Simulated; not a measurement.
**PPbS3 (P2_1/c): how G0W0 depends on its starting point**

One-shot GW is not self-consistent; how far does the start matter for PPbS3 (P2_1/c)?

Program: an electronic-structure code. Level of theory: G0W0 on several functionals, plane waves, PAW. Results are calculated unless marked as measured.

In doubt: masses and optical values from hybrid runs of this build are listed as unsure (steps 3, 4), which bears on the screening that GW takes from such a start.

### Step 1. Set-up

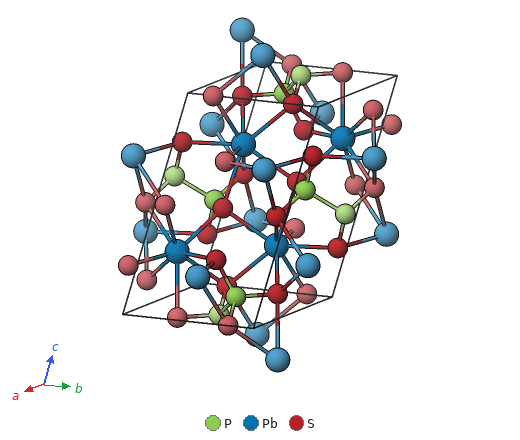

The cell as given, slightly off an axis (phosphorus green, lead blue, sulfur red). Some periodic images of atoms are drawn too.

The cell and positions are those that the Materials Project relaxed with its own functionals (PBE, PBE+U or r2SCAN), kept fixed. Spin-orbit coupling is left out unless a step names it. The default PAW set here is soft_2. Its files were made with PBE.

### Step 2. G0W0 on LDA

Now the one-shot GW correction: screening in the RPA, then the self-energy of the levels asked for.

This step: G0W0 on LDA, plane waves, PAW.

Input file input.yaml:

```yaml
crystal:
  lattice:
    - [6.7201288317, 0.0, 0.0]
    - [0.0, 7.54168117, 0.0]
    - [-6.4445218151, 0.0, 9.405765524]
  atoms:
    - { symbol: P, position: [0.37214592, 0.39146235, 0.93454498] }
    - { symbol: P, position: [0.37214592, 0.10853765, 0.43454498] }
    - { symbol: P, position: [0.62785408, 0.60853765, 0.06545502] }
    - { symbol: P, position: [0.62785408, 0.89146235, 0.56545502] }
    - { symbol: Pb, position: [0.28345885, 0.87921129, 0.74889523] }
    - { symbol: Pb, position: [0.71654115, 0.37921129, 0.75110477] }
    - { symbol: Pb, position: [0.71654115, 0.12078871, 0.25110477] }
    - { symbol: Pb, position: [0.28345885, 0.62078871, 0.24889523] }
    - { symbol: S, position: [0.77680233, 0.80977658, 0.46243223] }
    - { symbol: S, position: [0.41051231, 0.79992893, 0.05934958] }
    - { symbol: S, position: [0.41051231, 0.70007107, 0.55934958] }
    - { symbol: S, position: [0.22319767, 0.30977658, 0.03756777] }
    - { symbol: S, position: [0.1348319, 0.49586517, 0.74069272] }
    - { symbol: S, position: [0.1348319, 0.00413483, 0.24069272] }
    - { symbol: S, position: [0.58948769, 0.20007107, 0.94065042] }
    - { symbol: S, position: [0.22319767, 0.19022342, 0.53756777] }
    - { symbol: S, position: [0.8651681, 0.50413483, 0.25930728] }
    - { symbol: S, position: [0.58948769, 0.29992893, 0.44065042] }
    - { symbol: S, position: [0.8651681, 0.99586517, 0.75930728] }
    - { symbol: S, position: [0.77680233, 0.69022342, 0.96243223] }
kpoints:
  mp_grid: { grid: [2, 2, 2] }
hamiltonian:
  xc: lda
scf:
  occupations: { method: fixed }
gw:
  n_empty_bands: 429
  ecut_chi: 54
  qp_bands: [v4, c4]
  qp_kpoints: band_edges
  screening: { model: contour_deformation }
```

Command:

```console
dft run input.yaml --threads 24 --pin off --max-ram 82944MiB --backend cuda --events-out ev --progress --plain --runs-dir out --devices 1 --max-vram 78GiB
```

Numbers of over 12 decimals in the logs are rounded to 6 here.

Output:

```text
GPUs: using 1 of 1 available (devices: 1).
Engine: dft, aarch64-unknown-linux-gnu
Pseudopotentials: kind: paw
Pseudopotential: P, paw, valence charge 5, recommended cutoff 420 eV (normal), P.paw
Pseudopotential: Pb, paw, valence charge 14, recommended cutoff 420 eV (normal), Pb.paw
Pseudopotential: S, paw, valence charge 6, recommended cutoff 420 eV (normal), S.paw
Functional definition: SPW92
  exchange = slater_x
  correlation = pw_c
[...]
Crystal: 20 atoms, lattice volume = 476.694 Å³
Basis set: ecut = 420 eV, 9317 PW (Γ)
Bands: 94, of which v1, the nominal top of the filled ones, is band 74 counted from 1 (73 counted from 0)
Symmetry: 4 space group operations
Space group: P21/c (ITA 14), of the structure as read, at distance tolerance 7.8e-5 Å
k-points: 8
Non-local potential: P, projectors of the file, l = 0: 2, l = 1: 2, l = 2: 2
Non-local potential: Pb, projectors of the file, l = 0: 2, l = 1: 2, l = 2: 2, l = 3: 2
Non-local potential: S, projectors of the file, l = 0: 2, l = 1: 2, l = 2: 2
PAW form: soft (Blöchl's): semilocal exchange-correlation on the pseudo side does not see the compensation charge
PAW frozen core: P, regenerated for the run's functional, and the local potential with it (the file was generated under x = pbe(κ = 0.804, μ = 0.219515), c = pbe(β = 0.066725))
PAW frozen core: Pb, regenerated for the run's functional, and the local potential with it (the file was generated under x = pbe(κ = 0.804, μ = 0.219515), c = pbe(β = 0.066725))
PAW frozen core: S, regenerated for the run's functional, and the local potential with it (the file was generated under x = pbe(κ = 0.804, μ = 0.219515), c = pbe(β = 0.066725))
PAW one-centre angular grid: P, 110 points (default); XC on 64 Gauss nodes
PAW one-centre angular grid: Pb, 590 points (default); XC on 64 Gauss nodes
PAW one-centre angular grid: S, 110 points (default); XC on 64 Gauss nodes
Initial density: superposition of atomic densities (neutral atoms: chi_scale 0, normalization atom), corrected by the library's trained network
Initial wavefunctions: pseudopotential atomic-orbital guess
[...]
Functional: x = slater, c = lda
SCF iter   1: F=—  HF=-59756.075999 eV  |F-HF|=—  |Δ(HF+E_count)|=         —  Δρ=5.93e-3  dr2=2.03e-1  ethr=1.77e-3  ⟨swp⟩=5.9  Hψ=2982  notcnv=0  defer=138
preconditioner: auto → Resta (q_TF=auto, 2.245 Å⁻¹)  ε∞=3.9  [insulator: Δε(μ)=2.178 eV  Ē_g=12.117 eV  n_scr=94 (ndim 8)  ℏωp=20.7 eV  f_vac=0.012  ε∞_Penn≈3.9]
SCF iter   2: F=—  HF=-59756.016216 eV  |F-HF|=—  |Δ(HF+E_count)|=   5.98e-2  Δρ=2.85e-3  dr2=3.39e-2  ethr=1.37e-4  ⟨swp⟩=2.1  Hψ=1174  notcnv=0  defer=144
SCF iter   3: F=—  HF=-59756.006671 eV  |F-HF|=—  |Δ(HF+E_count)|=   9.54e-3  Δρ=7.94e-4  dr2=3.46e-3  ethr=2.29e-5  ⟨swp⟩=3.6  Hψ=1197  notcnv=0  defer=144
SCF iter   4: F=—  HF=-59756.005994 eV  |F-HF|=—  |Δ(HF+E_count)|=   6.77e-4  Δρ=1.95e-4  dr2=2.37e-4  ethr=2.34e-6  ⟨swp⟩=2.2  Hψ=1019  notcnv=0  defer=144
SCF iter   5: F=—  HF=-59756.006010 eV  |F-HF|=—  |Δ(HF+E_count)|=   1.61e-5  Δρ=5.31e-5  dr2=2.52e-5  ethr=1.60e-7  ⟨swp⟩=2.9  Hψ=1406  notcnv=0  defer=144
SCF iter   6: F=—  HF=-59756.006010 eV  |F-HF|=—  |Δ(HF+E_count)|=   1.81e-8  Δρ=1.77e-5  dr2=2.42e-6  ethr=1.70e-8  ⟨swp⟩=2.0  Hψ=955  notcnv=0  defer=144
SCF iter   7: F=-59756.006011 eV  HF=-59756.006011 eV  |F-HF|=1.85e-8  |Δ(HF+E_count)|=   7.67e-7  Δρ=3.26e-6  dr2=8.24e-8  ethr=6.76e-11  ⟨swp⟩=12.9  Hψ=4633  notcnv=0
SCF 1 converged in 7 iterations: F = -59756.006011 eV  dr2 = 8.24e-8
  greatest PAW one-centre occupation: 0.982 electrons in one spin orbital (limit 2), on the Pb atom at site 7 (counted from 0), in its partial waves of l = 2
[...]
NSCF: frozen V_eff on 8 k-points
the band table was solved once the SCF had ended and its energy, with any forces and stress, was formed, with the checks that follow a solve (2992 applications of the Hamiltonian). They found nothing against the state; the energy, forces and stress were not computed again (output.eigenvalues in the input reference)
[...]
NSCF: frozen V_eff on 8 k-points
G₀W₀ screening: q 1/8
[... further progress lines ...]
[...]
NSCF: frozen V_eff on 1 k-points
[...]
SCF converged after 7 iterations
[...]
0    78      8.2430    -8.8243    -3.6741   -13.3831  0.7767     9.1406     9.1276  root
     1    71      4.9979   -17.7639     2.4705   -15.2230  0.7425     4.9274     4.9275  root
     1    72      4.9979   -17.7639     2.4705   -15.2230  0.7425     4.9274     4.9275  root
     1    73      5.1339   -17.7427     2.3810   -15.3188  0.7443     5.0911     5.0911  root
     1    74      5.1339   -17.7427     2.3810   -15.3188  0.7443     5.0911     5.0911  root
     1    75      8.0417    -8.6395    -3.5506   -13.0552  0.7788     8.9188     8.9067  root
     1    76      8.0417    -8.6395    -3.5506   -13.0552  0.7788     8.9188     8.9067  root
     1    77      8.2289    -8.9650    -3.6588   -13.5201  0.7757     9.1385     9.1251  root
     1    78      8.2289    -8.9650    -3.6588   -13.5201  0.7757     9.1385     9.1251  root
     2    71      4.9766   -17.6171     2.3344   -15.2428  0.7455     4.9367     4.9367  root
     2    72      4.9766   -17.6171     2.3344   -15.2428  0.7455     4.9367     4.9367  root
     2    73      5.2048   -17.5510     2.1670   -15.3940  0.7500     5.2149     5.2149  root
     2    74      5.2048   -17.5510     2.1670   -15.3940  0.7500     5.2149     5.2149  root
     2    75      7.8489    -8.4440    -3.4728   -12.7361  0.7820     8.6784     8.6681  root
     2    76      7.8489    -8.4440    -3.4728   -12.7361  0.7820     8.6784     8.6681  root
     2    77      8.3888    -9.3173    -3.7092   -13.9486  0.7722     9.3261     9.3107  root
     2    78      8.3888    -9.3173    -3.7092   -13.9486  0.7722     9.3261     9.3107  root
     3    71      4.9579   -17.7665     2.5023   -15.1943  0.7415     4.8880     4.8881  root
     3    72      4.9579   -17.7665     2.5023   -15.1943  0.7415     4.8880     4.8881  root
     3    73      5.1696   -17.5753     2.2661   -15.2908  0.7478     5.1511     5.1511  root
     3    74      5.1696   -17.5753     2.2661   -15.2908  0.7478     5.1511     5.1511  root
     3    75      8.0747    -8.8175    -3.6280   -13.3160  0.7774     8.9575     8.9452  root
     3    76      8.0747    -8.8175    -3.6280   -13.3160  0.7774     8.9575     8.9452  root
     3    77      8.1105    -8.7606    -3.4766   -13.0639  0.7779     8.9480     8.9372  root
[...]
7    71      4.9081   -17.5603     2.3930   -15.1225  0.7430     4.8633     4.8634  root
     7    72      4.9081   -17.5603     2.3930   -15.1225  0.7430     4.8633     4.8634  root
     7    73      5.1813   -17.4926     2.2203   -15.2578  0.7493     5.1667     5.1667  root
     7    74      5.1813   -17.4926     2.2203   -15.2578  0.7493     5.1667     5.1667  root
     7    75      8.0922    -8.9323    -3.4413   -13.1953  0.7778     8.9249     8.9138  root
     7    76      8.0922    -8.9323    -3.4413   -13.1953  0.7778     8.9249     8.9138  root
     7    77      8.4362    -8.3660    -3.6521   -12.8492  0.7764     9.2793     9.2672  root
     7    78      8.4362    -8.3660    -3.6521   -12.8492  0.7764     9.2793     9.2672  root
```

It took 6.7 s on 1 × NVIDIA GB200 (shared by 2 runs) with 24 threads of Arm Neoverse V2, shared host; peak memory 2.4 GiB; 20 s of CPU time.

The column dr2 measures how far the density is from self-consistency, as an energy; F and HF (Harris–Foulkes) agree once it is small.

Numbers from this step:

```yaml
bands_summed: 503
rpa_eps_infinity_on_this_mesh_eigenvalues: 7.638, 7.951, 8.192
plane_waves_in_the_screening_matrix: 423
q_points_in_the_mesh: 8
g0w0_gap_on_the_mesh: 3.036 eV
k_of_the_valence_top: 0, -0.5, 0
k_of_the_conduction_bottom: -0.5, 0, 0
starting_gap_on_the_mesh: 2.249 eV
z_at_the_valence_top: 0.7500
z_at_the_conduction_bottom: 0.7809
least_direct_g0w0_gap_on_the_computed_points: 3.064 eV
```

The gap on the mesh goes from 2.25 eV to 3.04 eV, a correction of +0.79 eV. Between the two edge states, bare exchange in place of the xc potential would open the gap by 6.22 eV, and correlation takes back 5.43 eV.

### Step 3. G0W0 on HSE06

The same correction from a different start measures what one shot leaves open.

This step: G0W0 on HSE06, plane waves, PAW.

input.yaml, as its differences from that of step 2:

```diff
@@ -29,3 +29,3 @@
 hamiltonian:
-  xc: lda
+  xc: hse06
 scf:
```

Output:

```text
GPUs: using 1 of 1 available (devices: 1).
[...]
davidson cushion auto → on  (no smearing: the cushion is to keep the highest requested band from converging to the state above it; pin scf.eigensolver.cushion to override)
[...]
Crystal: 20 atoms, lattice volume = 476.694 Å³
Basis set: ecut = 420 eV, 9317 PW (Γ)
Bands: 94, of which v1, the nominal top of the filled ones, is band 74 counted from 1 (73 counted from 0)
[... 1 set-up line as in the run before ...]
[...]
k-points: 8
[...]
SCF iter   1: F=—  HF=-61481.724215 eV  |F-HF|=—  |Δ(HF+E_count)|=         —  Δρ=1.58e-3  dr2=1.10e-2  ethr=1.77e-3  ⟨swp⟩=9.2  Hψ=3763  notcnv=0
[...]
SCF iter   2: F=—  HF=-61481.722343 eV  |F-HF|=—  |Δ(HF+E_count)|=   1.87e-3  Δρ=7.90e-4  dr2=2.53e-3  ethr=7.41e-6  ⟨swp⟩=5.0  Hψ=2730  notcnv=0
[...]
SCF iter   4: F=-61481.723991 eV  HF=-61481.724051 eV  |F-HF|=6.04e-5  |Δ(HF+E_count)|=   6.04e-4  Δρ=1.39e-4  dr2=1.81e-4  ethr=6.73e-7  ⟨swp⟩=4.0  Hψ=2085  notcnv=0
SCF 1 stopped early in 4 iterations: F = -61481.723991 eV  dr2 = 1.81e-4
[...]
Exchange kernel: α = 0.2500, screened, ω = 0.2079 Å⁻¹, Wigner–Seitz truncation, v(0) = 1026.9398 eV·Å³, q-mesh 2×2×2, nearest image of the exchange supercell L = 13.44 Å, pair-density grid 27×36×48, without the augmentation charges, whose exchange is taken in its separable form by FFT convolution over the k-point mesh (sized by the pseudopotential files, 40×54×72 at the most), smooth part of the exact exchange by density-matrix convolution in up to 7.48 GiB of GPU memory as planned if the GPU has room (build and FFT work areas not counted)
Frozen-core exchange: fock
[...]
hybrid outer 1: dexx = +5.561e-2 eV, tail = 7.98e-5 eV
[...]
SCF 3 converged in 3 iterations: F = -61504.616222 eV  dr2 = 6.40e-8
[...]
hybrid outer 2: dexx = +1.524e-6 eV, tail = 1.48e-7 eV, Δε = 2.44e-3 eV (about 1.36e-4 eV left of the loop's levels)
[...]
0    78      8.9625    -8.4021    -3.4673   -12.3562  0.8063     9.4519     9.4493  root
     1    71      4.6177   -17.9076     2.3171   -15.7612  0.7780     4.7882     4.7885  root
     1    72      4.6177   -17.9076     2.3171   -15.7612  0.7780     4.7882     4.7885  root
     1    73      4.7858   -17.8620     2.2232   -15.8152  0.7796     4.9618     4.9622  root
     1    74      4.7858   -17.8620     2.2232   -15.8152  0.7796     4.9618     4.9622  root
     1    75      8.7213    -8.2199    -3.3555   -12.0555  0.8082     9.2040     9.2015  root
     1    76      8.7213    -8.2199    -3.3555   -12.0555  0.8082     9.2040     9.2015  root
     1    77      8.9548    -8.5171    -3.4335   -12.4459  0.8059     9.4528     9.4501  root
[...]
7    75      8.7598    -8.4120    -3.2783   -12.1384  0.8079     9.2102     9.2080  root
     7    76      8.7598    -8.4120    -3.2783   -12.1384  0.8079     9.2102     9.2080  root
     7    77      9.1457    -7.8649    -3.4288   -11.7269  0.8067     9.5811     9.5789  root
     7    78      9.1457    -7.8649    -3.4288   -11.7269  0.8067     9.5811     9.5789  root
```

Run time: 37 s. Hardware: 1 × NVIDIA GB200 (shared by 2 runs) with 24 threads; peak memory 3.1 GiB; 2.8 min of CPU time.

This step gave:

```
bands summed                                 : 503
RPA ε∞ on this mesh (eigenvalues)            : 5.618, 5.833, 5.948
plane waves in the screening matrix          : 423
q-points in the mesh                         : 8
G0W0 gap on the mesh                         : 3.425 eV
k of the valence top                         : 0, -0.5, 0
k of the conduction bottom                   : -0.5, 0, 0
starting gap on the mesh                     : 3.165 eV
Z at the valence top                         : 0.7857
Z at the conduction bottom                   : 0.8110
least direct G0W0 gap on the computed points : 3.462 eV
```

Against the run with 2×2×2 mesh, 429 empty bands, screening to 54 eV on LDA, the gap moves by +0.39 eV, while the start moved by +0.92 eV.

### Step 4. G0W0 on PBE0

This step: G0W0 on PBE0, plane waves, PAW.

input.yaml, as its differences from that of step 3:

```diff
@@ -29,3 +29,3 @@
 hamiltonian:
-  xc: hse06
+  xc: pbe0
 scf:
```

Output:

```text
GPUs: using 1 of 1 available (devices: 1).
[...]
Crystal: 20 atoms, lattice volume = 476.694 Å³
Basis set: ecut = 420 eV, 9317 PW (Γ)
Bands: 94, of which v1, the nominal top of the filled ones, is band 74 counted from 1 (73 counted from 0)
[... 1 set-up line as in the run before ...]
[...]
k-points: 8
[...]
1    75      9.0550    -8.1941    -3.2569   -11.6995  0.8213     9.3040     9.3034  root
     1    76      9.0550    -8.1941    -3.2569   -11.6995  0.8213     9.3040     9.3034  root
     1    77      9.2927    -8.4875    -3.3291   -12.0794  0.8192     9.5561     9.5555  root
[...]
7    75      9.0900    -8.3656    -3.1834   -11.7638  0.8213     9.3052     9.3048  root
     7    76      9.0900    -8.3656    -3.1834   -11.7638  0.8213     9.3052     9.3048  root
     7    77      9.4839    -7.8342    -3.3245   -11.3574  0.8202     9.6830     9.6826  root
     7    78      9.4839    -7.8342    -3.3245   -11.3574  0.8202     9.6830     9.6826  root
```

Run time: 46 s. Hardware: 1 × NVIDIA GB200 (shared by 2 runs) with 24 threads; peak memory 3 GiB.

This step gave:

```
bands summed                                 : 503
RPA ε∞ on this mesh (eigenvalues)            : 5.088, 5.269, 5.368
plane waves in the screening matrix          : 423
G0W0 gap on the mesh                         : 3.610 eV
k of the valence top                         : 0, -0.5, 0
k of the conduction bottom                   : -0.5, 0, 0
starting gap on the mesh                     : 3.847 eV
least direct G0W0 gap on the computed points : 3.646 eV
```

Against the run with 2×2×2 mesh, 429 empty bands, screening to 54 eV on HSE06, the gap moves by +0.19 eV, while the start moved by +0.68 eV.

### Step 5. The starts together

All on the 2×2×2 mesh with 429 empty bands and screening to 54 eV. Times are wall times on 1 × NVIDIA GB200 (shared by 2 runs) with 24 threads of Arm Neoverse V2, shared host, good to a factor of about two.

| start | starting gap (eV) | shift (eV) | G0W0 gap (eV) | RPA ε∞ (harmonic mean) | Z (valence, conduction) | time |
| --- | --- | --- | --- | --- | --- | --- |
| LDA | 2.25 | +0.79 | 3.04 | 7.92 | 0.75, 0.78 | 6.7 s |
| HSE06 | 3.16 | +0.26 | 3.42 | 5.80 | 0.79, 0.81 | 37 s |
| PBE0 | 3.85 | −0.24 | 3.61 | 5.24 | 0.80, 0.82 | 46 s |

The parts of the quasiparticle energy at the two band edges (eV; QP = start + Σx + Σc − Vxc):

```
  run               edge  start      Σx     Σc     Vxc     Z    QP
  LDA        valence top   5.20  -17.55   2.17  -15.39  0.75  5.21
  LDA  conduction bottom   7.45   -8.76  -3.27  -12.83  0.78  8.25
HSE06        valence top   4.91  -17.65   1.99  -15.85  0.79  5.10
HSE06  conduction bottom   8.08   -8.22  -3.14  -11.81  0.81  8.53
 PBE0        valence top   4.55  -17.66   1.89  -16.23  0.80  5.01
 PBE0  conduction bottom   8.40   -8.17  -3.06  -11.45  0.82  8.62
```

For a hybrid start, Vxc holds its share of exact exchange.

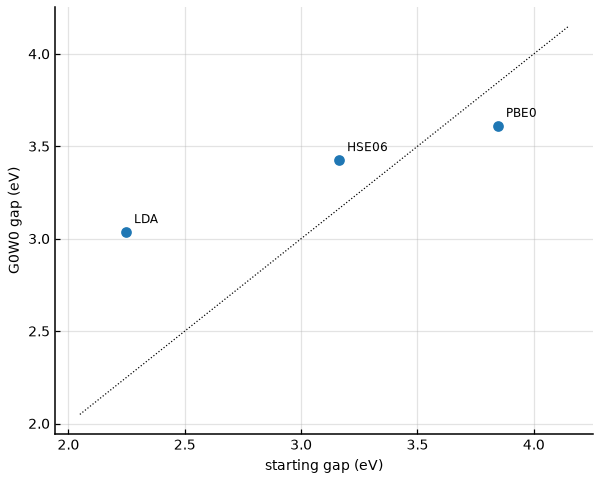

G0W0 gap against starting gap; on the dotted line the correction would vanish.

### Step 6. Summary of results

```yaml
g0w0_lda: 3.04 eV (start 2.25 eV)
g0w0_hse06: 3.42 eV (start 3.16 eV)
g0w0_pbe0: 3.61 eV (start 3.85 eV)
known_limits: not at the basis limit; no spin-orbit coupling; coarse k mesh
```

What this shows: The starting gaps span 1.60 eV and the G0W0 gaps 0.57 eV. Between LDA and PBE0, 0.57 eV of the 1.60 eV survives, 36 %. PBE0 screens less than LDA (ε∞ 5.24 against 7.92). Of the 0.57 eV by which its G0W0 gap is higher, the correlation part gives +0.49 eV, and exchange with the one-particle terms, which follow the orbitals, +0.09 eV. On PBE0 the correction is negative: that start lies above its own G0W0 value. The smallest correction, −0.24 eV, is on PBE0, the start nearest to reproducing itself, though another is as near within the errors. Bands and cutoff are finite, so the gap is not at the basis limit. The miss can reach some tenths of an eV and take either sign; the mesh is an error of its own. The 2×2×2 mesh is coarse for this cell (its supercell is 13 Å along the shortest edge). The RPA ε∞ on it, from the LDA start, is 7.64, 7.95 and 8.19; such meshes misread the long-range screening, most where the gap is narrow. The program warns that the mesh is coarse for exact exchange, which bears on the hybrid start's gap. Where an edge is built on 6p states of lead, bismuth or thallium, scalar-relativistic gaps usually stand too wide, by a few tenths to over one eV. The many-body steps are scalar-relativistic: spin-orbit coupling is not in them.

[Paths, hosts, dates, memory and timing lines, banners, echoed tables and standing remarks are left out of the program output.]

[Logs are printed without paths, hosts, clocks, repeated set-up lines and the standing remarks that a program may print on its own settings, such as how far it seeks lower states.]

[Runs of the session that timed out or met a known fault of the program may be left out.]

[Cells called generated may have been cut or substituted from an entry of the Crystallography Open Database or the Materials Project.]

[Hosts, paths, dates, database ids (printed as entryN), source tags and the programs' standing remarks are cut or masked in the printed files.]
